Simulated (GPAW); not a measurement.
# The Se K absorption edge of MoSe₂ in polarised light

MoSe₂ (space group R3m, No. 160); a = 3.292 Å and c = 19.392 Å. The nearest neighbours of the Se atom in question are three Mo at 2.49 Å. The Se K edge was computed with LDA in GPAW, from dipole transitions into the empty bands. One of the 9 atoms of the repeated cell carries a full core hole. The lines are broadened by a Gaussian of 2.33 eV full width that widens to 3.5 eV at 25 eV.

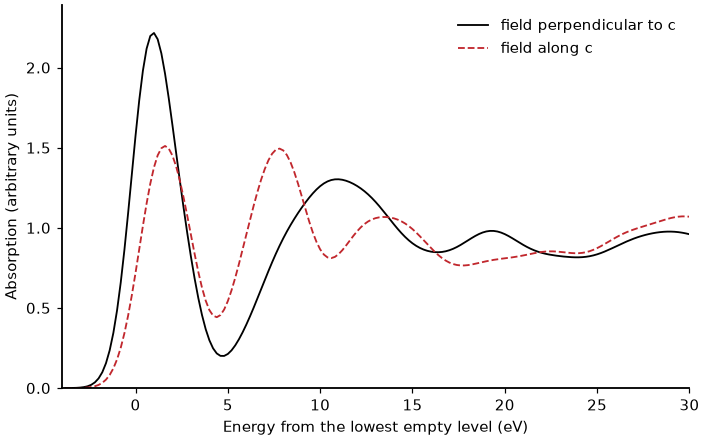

The highest maximum belongs to the field perpendicular to c, at 1.0 eV; the curve for the field along c peaks at 1.6 eV with 68 % of that height. At a K edge the field picks out the empty p states that point along it, so the difference shows how these are oriented. The holes repeat every 5.7 Å, close enough that they may still act on each other. The crystal has two inequivalent Se sites; this is the curve of one of them, while a measurement adds them all. MoSe₂ normally takes another structure (P6₃/mmc).

What the underlying runs cost (GPAW, LDA, MoSe2, cutoff 430 eV), all on 4 MPI ranks of Arm Neoverse V2, shared host:

| run | atoms | k-mesh | spectrum's k-mesh | empty bands | core hole | wall time |
| --- | --- | --- | --- | --- | --- | --- |
| SCF | 3 | 9×9×9 | – | – | – | 78 s |
| core-level spectrum | 9 | 4×4×3 | 5×5×4 | 126 | FCH | 2.6 min |
